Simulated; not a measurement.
# Which axis? Three views of RbNiCl₃

RbNiCl₃ (space group P6₃/mmc, No. 194), a = 6.937 Å and c = 5.834 Å. The picture shows the structure after relaxing cell and atoms with PBE with D3(BJ) dispersion.

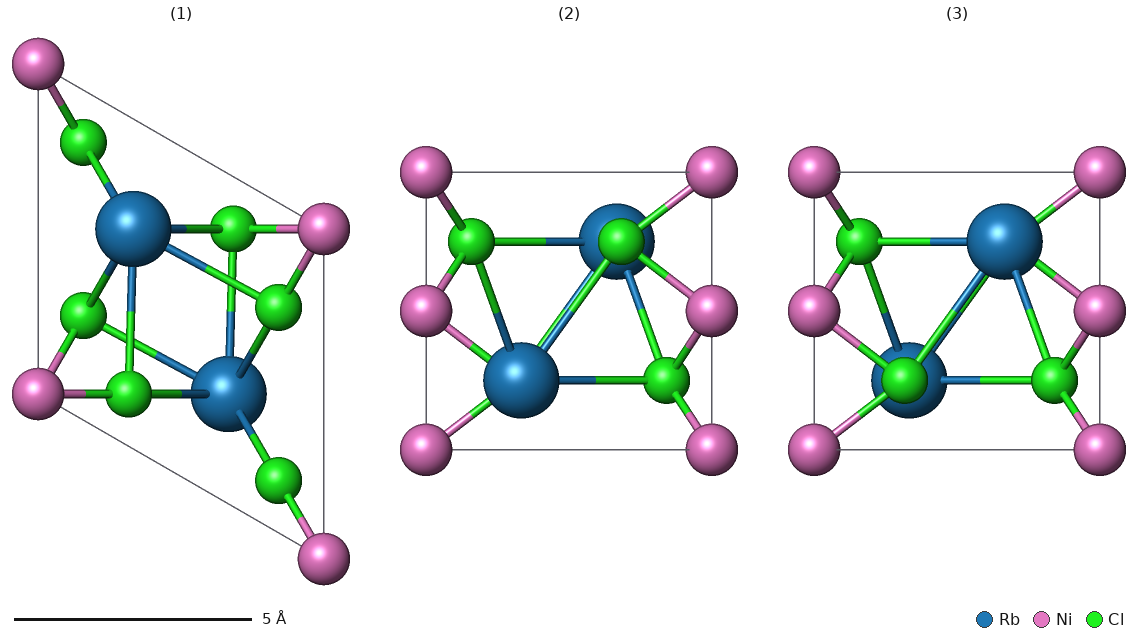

**Which panel looks down c?** Panel (1). Down c the outline of a hexagonal cell is a rhombus with angles of 60° and 120°, 6.94 Å on a side. The other two show rectangles of 6.01 by 5.83 Å, since a and b make an angle of 120° and so one of them is seen foreshortened.

Atoms that lie behind one another merge in such a view: the 20 balls drawn show at 12 places down a, 12 places down b and 12 places down c.

Cost of the run (cell relaxation, PBE+D3(BJ), spin-polarised, RbNiCl3, 10 atoms, k-mesh 3×3×4, cutoff 420 eV): 24 s of wall time on 8 threads of Arm Neoverse V1, shared host.
